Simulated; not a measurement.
# AlGeF (triplet): from Hartree-Fock to the top rungs, cc-pVDZ, part 2 of 2

Gaussian basis; cc-pVDZ, core rule «outside noble gas», up to 20 orbitals frozen. The steps go on from the part before.

### 6 CISD as a restricted active space (open shells left free, so some higher excitations enter)

The input, in.yaml:

```yaml
crystal:
  periodic: [false, false, false]
  atoms:
    - {symbol: F, position_ang: [0.000000, 0.000000, -1.903100]}
    - {symbol: Al, position_ang: [0.000000, 0.000000, -0.254900]}
    - {symbol: Ge, position_ang: [0.000000, 0.000000, 2.158000]}
basis:
  gaussian: {orbitals: cc-pVDZ}
magnetization: {spin_polarized: false, initial_magnetization: 2}
correlation: {active_space: {ras: {orbitals: [6, 2, 31], electrons: 14, max_holes: 2, max_particles: 2}, fixed_orbitals: true}}
```

On the command line:

```
$ dft run in.yaml --threads 1 --pin off --events-out ev --progress --plain --max-ram 2393MiB
```

Output:

```text
Functional definition: HF
  name "HF"
  cite "Fock, Z. Phys. 61, 126 (1930) doi:10.1007/BF01340294"
  parent pbe
  exchange = exact_x
  correlation = 0
638 factors; integrals over basis functions are off by at most 7.2e-4 eV
mean field evaluation 1: about -65760.7730 eV, gradient 2.9e1 eV
mean field evaluation 2: about -65760.7774 eV, gradient 2.9e1 eV
mean field evaluation 4: about -65762.6298 eV, gradient 1.4e0 eV
mean field evaluation 8: about -65762.6502 eV, gradient 1.7e-3 eV
mean field -65762.65018882 eV, -2416.7328189140 hartree, gradient 3.3e-6 eV, S^2 2.000000; 0 other end points of the search recorded, 0 dependent functions left out
reference -65762.65018882 eV, -2416.7328189140 hartree; 28, 26 occupied and 31, 33 virtual orbitals, 638 factors
state -65770.46684249 eV, -2417.0200756380 hartree
Total energy: -65770.46684249 eV, -2417.0200756380 hartree
```

It took 14 s on 1 thread of Arm Neoverse N1, shared host.

From the report: 76,354 determinants.

### 7 CCSDT(Q) on ROHF

in.yaml, as its differences from that of step 6:

```diff
@@ -9,2 +9,2 @@
 magnetization: {spin_polarized: false, initial_magnetization: 2}
-correlation: {active_space: {ras: {orbitals: [6, 2, 31], electrons: 14, max_holes: 2, max_particles: 2}, fixed_orbitals: true}}
+correlation: {method: ccsdt_q, electrons: outside_noble_gas}
```

The command is unchanged.

Output:

```text
Functional definition: HF
  name "HF"
  cite "Fock, Z. Phys. 61, 126 (1930) doi:10.1007/BF01340294"
  parent pbe
  exchange = exact_x
  correlation = 0
1085 factors; integrals over basis functions are off by at most 1.4e-7 eV
mean field evaluation 1: about -65760.7408 eV, gradient 2.9e1 eV
mean field evaluation 2: about -65760.7683 eV, gradient 2.9e1 eV
mean field evaluation 4: about -65762.6256 eV, gradient 1.4e0 eV
mean field evaluation 8: about -65762.6493 eV, gradient 1.8e-1 eV
mean field evaluation 16: about -65760.7409 eV, gradient 2.9e1 eV
mean field evaluation 32: about -65760.3153 eV, gradient 1.4e0 eV
mean field evaluation 64: about -65759.9192 eV, gradient 9.1e-2 eV
mean field -65762.65034871 eV, -2416.7328247898 hartree, gradient 2.6e-6 eV, S^2 2.000000; 1 other end points of the search recorded, 0 dependent functions left out
mean field evaluation 96: about -65762.7450 eV, gradient 1.9e-4 eV
determinant -65762.65034871 eV, -2416.7328247898 hartree, with singles and doubles -65771.27399898 eV, -2417.0497380919 hartree
determinant -65760.17250700 eV, -2416.6417657864 hartree, with singles and doubles -65768.88831151 eV, -2416.9620656945 hartree
20 core orbitals not correlated: weight in the atoms' cores, before any rotation towards them, 1.000 or more for the frozen orbitals, at most 0.000 for the correlated occupied ones
reference -65762.65034871 eV, -2416.7328247898 hartree; 8, 6 occupied and 31, 33 virtual orbitals, 1085 factors
second order -8.01165666 eV of doubles, -0.05016866 eV of singles
cycle   1  -8.31598150 eV  change   -2.5e-1 eV  update   1.0e-1
cycle   2  -8.64882998 eV  change   -3.3e-1 eV  update   5.5e-2
cycle   3  -8.88781333 eV  change   -2.4e-1 eV  update   3.0e-2
cycle   4  -8.89210717 eV  change   -4.3e-3 eV  update   1.1e-2
cycle   5  -8.88268200 eV  change    9.4e-3 eV  update   5.7e-3
cycle   6  -8.88608323 eV  change   -3.4e-3 eV  update   2.4e-3
cycle   7  -8.88730294 eV  change   -1.2e-3 eV  update   1.2e-3
cycle   8  -8.88660345 eV  change    7.0e-4 eV  update   6.2e-4
cycle   9  -8.88637658 eV  change    2.3e-4 eV  update   3.5e-4
cycle  10  -8.88681280 eV  change   -4.4e-4 eV  update   2.2e-4
cycle  11  -8.88663410 eV  change    1.8e-4 eV  update   1.4e-4
cycle  12  -8.88667539 eV  change   -4.1e-5 eV  update   9.0e-5
cycle  13  -8.88666336 eV  change    1.2e-5 eV  update   5.2e-5
cycle  14  -8.88665797 eV  change    5.4e-6 eV  update   2.7e-5
cycle  15  -8.88664139 eV  change    1.7e-5 eV  update   1.7e-5
cycle  16  -8.88664383 eV  change   -2.4e-6 eV  update   7.1e-6
cycle  17  -8.88664765 eV  change   -3.8e-6 eV  update   4.1e-6
cycle  18  -8.88664759 eV  change    6.0e-8 eV  update   2.0e-6
cycle  19  -8.88664762 eV  change   -3.7e-8 eV  update   1.1e-6
perturbative correction -0.02183503 eV, -0.0008024226 hartree
Total energy: -65771.55883137 eV, -2417.0602054889 hartree
```

Wall time 83 s (1 thread of Arm Neoverse N1, shared host); peak memory 0.66 GiB.

From the report: correlation -8.9085 eV; T1 0.020; largest double amplitude 0.09.

### 8 CCSDT(Q) on UHF

in.yaml, as its differences from that of step 7:

```diff
@@ -8,3 +8,3 @@
   gaussian: {orbitals: cc-pVDZ}
-magnetization: {spin_polarized: false, initial_magnetization: 2}
+magnetization: {spin_polarized: true, initial_magnetization: 2}
 correlation: {method: ccsdt_q, electrons: outside_noble_gas}
```

Same command.

Output:

```text
Functional definition: HF
  name "HF"
  cite "Fock, Z. Phys. 61, 126 (1930) doi:10.1007/BF01340294"
  parent pbe
  exchange = exact_x
  correlation = 0
1085 factors; integrals over basis functions are off by at most 1.4e-7 eV
mean field evaluation 1: about -65760.8240 eV, gradient 2.0e1 eV
mean field evaluation 2: about -65760.8552 eV, gradient 2.0e1 eV
mean field evaluation 4: about -65762.6912 eV, gradient 1.7e0 eV
mean field evaluation 8: about -65762.7425 eV, gradient 3.1e-1 eV
mean field evaluation 16: about -65762.7450 eV, gradient 3.2e-6 eV
mean field evaluation 32: about -65760.2146 eV, gradient 2.6e0 eV
mean field evaluation 64: about -65760.0823 eV, gradient 5.1e-2 eV
mean field evaluation 96: about -65754.4515 eV, gradient 4.7e-1 eV
mean field evaluation 128: about -65760.0338 eV, gradient 3.1e-1 eV
mean field -65762.74501099 eV, -2416.7363035642 hartree, gradient 3.2e-6 eV, S^2 2.016364; 2 other end points of the search recorded, 0 dependent functions left out
determinant -65762.74501099 eV, -2416.7363035642 hartree, with singles and doubles -65771.28066411 eV, -2417.0499830307 hartree
determinant -65760.29693885 eV, -2416.6463385724 hartree, with singles and doubles -65768.89715848 eV, -2416.9623908144 hartree
determinant -65760.08389844 eV, -2416.6385094819 hartree, with singles and doubles -65768.71391682 eV, -2416.9556568077 hartree
20 core orbitals not correlated: weight in the atoms' cores, before any rotation towards them, 1.000 or more for the frozen orbitals, at most 0.000 for the correlated occupied ones
reference -65762.74501099 eV, -2416.7363035642 hartree; 8, 6 occupied and 31, 33 virtual orbitals, 1085 factors
second order -7.94446111 eV of doubles, -0.00000000 eV of singles
cycle   1  -8.20376828 eV  change   -2.6e-1 eV  update   1.1e-1
cycle   2  -8.54677207 eV  change   -3.4e-1 eV  update   5.7e-2
cycle   3  -8.79858357 eV  change   -2.5e-1 eV  update   3.2e-2
cycle   4  -8.80375551 eV  change   -5.2e-3 eV  update   1.2e-2
cycle   5  -8.79256308 eV  change    1.1e-2 eV  update   6.4e-3
cycle   6  -8.79654223 eV  change   -4.0e-3 eV  update   2.8e-3
cycle   7  -8.79819138 eV  change   -1.6e-3 eV  update   1.4e-3
cycle   8  -8.79733146 eV  change    8.6e-4 eV  update   6.5e-4
cycle   9  -8.79709054 eV  change    2.4e-4 eV  update   3.1e-4
cycle  10  -8.79746997 eV  change   -3.8e-4 eV  update   1.6e-4
cycle  11  -8.79733382 eV  change    1.4e-4 eV  update   7.8e-5
cycle  12  -8.79735176 eV  change   -1.8e-5 eV  update   4.4e-5
cycle  13  -8.79734173 eV  change    1.0e-5 eV  update   2.2e-5
cycle  14  -8.79733582 eV  change    5.9e-6 eV  update   1.4e-5
cycle  15  -8.79732288 eV  change    1.3e-5 eV  update   1.0e-5
cycle  16  -8.79732239 eV  change    4.9e-7 eV  update   5.7e-6
cycle  17  -8.79732489 eV  change   -2.5e-6 eV  update   3.8e-6
cycle  18  -8.79732486 eV  change    3.0e-8 eV  update   2.1e-6
cycle  19  -8.79732512 eV  change   -2.6e-7 eV  update   1.2e-6
perturbative correction -0.02470434 eV, -0.0009078678 hartree
Total energy: -65771.56704044 eV, -2417.0605071670 hartree
```

Wall time 75 s (1 thread of Arm Neoverse N1, shared host); peak memory 0.51 GiB.

From the report: ⟨S²⟩ of the determinant 2.016 (pure triplet: 2.00); correlation -8.8220 eV; T1 0.021; largest double amplitude 0.09.

### 9 Misses and costs

The yardstick is UCCSDT(Q), where the cluster series has nearly closed. Rows without a time are mean-field rows or come out of runs for another level: lower rungs of the coupled-cluster runs, or the Hartree-Fock search. The times of RCCSD(T), UCCSD(T) include forces.

Differences are taken before rounding.

| method | energy from the lowest ROHF (meV) | from UCCSDT(Q) (meV) | time |
| --- | --- | --- | --- |
| ROHF | 0.0 | +8916.9 |  |
| UHF | -94.7 | +8822.2 |  |
| RMP2 | -8061.8 | +855.0 |  |
| UMP2 | -8039.1 | +877.8 |  |
| CISD | -7816.7 | +1100.2 | 14 s |
| RCCSD | -8623.3 | +293.5 |  |
| UCCSD | -8630.7 | +286.2 |  |
| RCCSD(T) | -8851.6 | +65.2 | 15 s |
| UCCSD(T) | -8856.2 | +60.7 | 16 s |
| BCCD(T) | -8855.4 | +61.5 | 8 s |
| RCCSDT | -8886.8 | +30.0 |  |
| UCCSDT | -8892.1 | +24.7 |  |
| RCCSDT(Q) | -8908.6 | +8.2 | 83 s |
| UCCSDT(Q) | -8916.9 | 0 | 75 s |

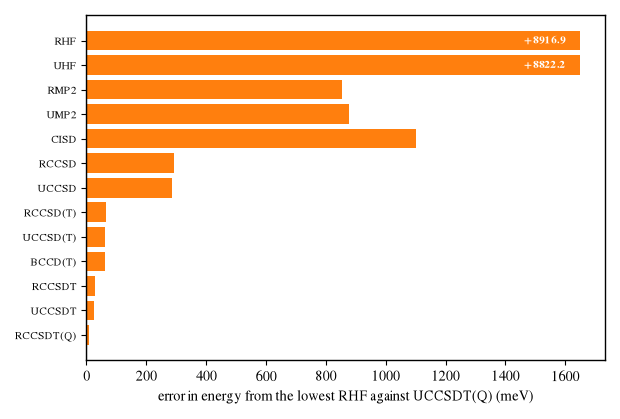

Deviations from UCCSDT(Q), method by method. Bars with a number in them are cut short.

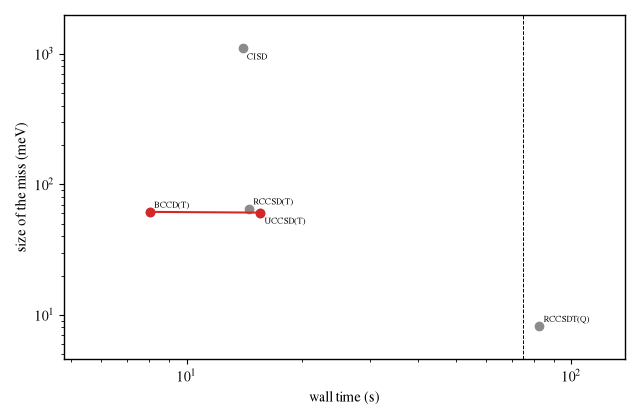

Miss against cost. Red marks the levels that no quicker level drawn beats (of those quicker than the yardstick), and the dashed line is the time of UCCSDT(Q). Times are from a shared host.

With the free atoms at the same levels and basis (separate runs), the atomisation energy is 7.134 eV at UCCSDT(Q), 7.103 eV at RCCSD(T), 7.096 eV at UCCSD(T), 5.513 eV at ROHF.

### 10 What came out

The summary covers parts 1 to 2.

```
                         quantity                      value
    UCCSDT(Q) from the ROHF energy                 -8.9169 eV
              RMP2 from UCCSDT(Q)                 +855.0 meV
              UMP2 from UCCSDT(Q)                 +877.8 meV
             RCCSD from UCCSDT(Q)                 +293.5 meV
          RCCSD(T) from UCCSDT(Q)                  +65.2 meV
          UCCSD(T) from UCCSDT(Q)                  +60.7 meV
         RCCSDT(Q) from UCCSDT(Q)                   +8.2 meV
levels within 1 kcal/mol (43 meV)  RCCSDT, UCCSDT, RCCSDT(Q)
                    T1 diagnostic                      0.020
```

What this shows: RCCSD(T) lands +65.2 meV from the yardstick (0.7 % of the correlation energy). These misses are within one basis, not against nature; the frozen cores of restricted and unrestricted runs differ, which can shift their rows.

With open shells the CI space here admits some higher excitations, so it is larger than plain CISD.

UCCSD(T) reaches 60.7 meV from the reference in 16 s, where UCCSDT(Q) took 75 s; the quickest level in the cost chart, BCCD(T), takes 8 s and misses by 61.5 meV.
